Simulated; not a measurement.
## SiC (Moissanite 3C, F-43m): free strain along [001] against strain, fitted and tested on a withheld row

System: SiC (Moissanite 3C, F-43m), 1 C and 1 Si in the cell. From the study “SiC (Moissanite 3C, F-43m) under biaxial strain in the (001) plane”.

Method: DFT PBE, scalar-relativistic, plane waves, PAW; PAW set soft_1. Settings shared by all rows: cutoff 420 eV. Only the zone centre was solved, so an instability at another wavevector cannot show here.

Stress is positive in compression; energies are extrapolated to zero smearing, and E0 is that at rest; the axis is the normal of the plane; the edges not held and the atoms are relaxed in each cell.

Computed values, one withheld:

| strain (%) | free strain along [001] (%) |
| --- | --- |
| -4 | 2.552 |
| -3 | 1.934 |
| -2 | 1.303 |
| -1 | 0.658 |
| 0 | 0.000 |
| 1 | ? |
| 2 | -1.361 |
| 3 | -2.065 |
| 4 | -2.783 |

**Question.** Choose a law, fit it, and give the withheld free strain along [001] (strain = 1 %).

**Law.** A free edge answers a strain in proportion at first, so a cubic holds the ratio and its change. In symbols, y = c0 + c1 x + c2 x² + c3 x³, both in %, with free strain along [001] in %.

**Fit.** Least squares on 8 rows gives c0 = -3.3027e-4, c1 = -0.66579, c2 = -0.007207 and c3 = -6.9403e-5.

```
strain (%)  computed      fit  computed − fit
        -4     2.552   2.5520          0.0000
        -3     1.934   1.9341         -0.0001
        -2     1.303   1.3030          0.0000
        -1     0.658   0.6583         -0.0003
         0     0.000  -0.0003          0.0003
         2    -1.361  -1.3613          0.0003
         3    -2.065  -2.0644         -0.0006
         4    -2.783  -2.7832          0.0002
```

At zero strain the ratio is −c1 = 0.666, which for a (001) plane of a cubic crystal is 2 C12/C11.

**Prediction.** At strain = 1 % the law predicts -0.6734 %. The computed value is -0.673 %, within one unit of its last digit of the prediction. The row lies between fitted rows, so this is an interpolation. The miss is of the size of the rounding of the printed values.

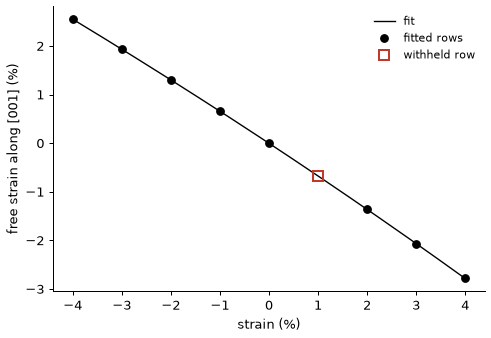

The rows, the fitted law and the withheld row.

Measured cost of this study's runs, whether or not they are used above (PBE, SiC, 2 atoms, cutoff 420 eV), all on 4 threads of Arm Neoverse V1, shared host:

| run | k-mesh | runs | wall time |
| --- | --- | --- | --- |
| cell relaxation | 10×10×10 | 1 | 2.5 s |
| cell relaxation | 12×12×12 | 9 | 1.3 to 6.2 s each |
| DFPT phonons | 12×12×12 | 9 | 11 to 34 s each |

[Logs are printed without paths, hosts, clocks, repeated set-up lines and the standing remarks that a program may print on its own settings, such as how far it seeks lower states.]

[Hosts, paths, dates, database ids (printed as entryN), source tags and the programs' standing remarks are cut or masked in the printed files.]
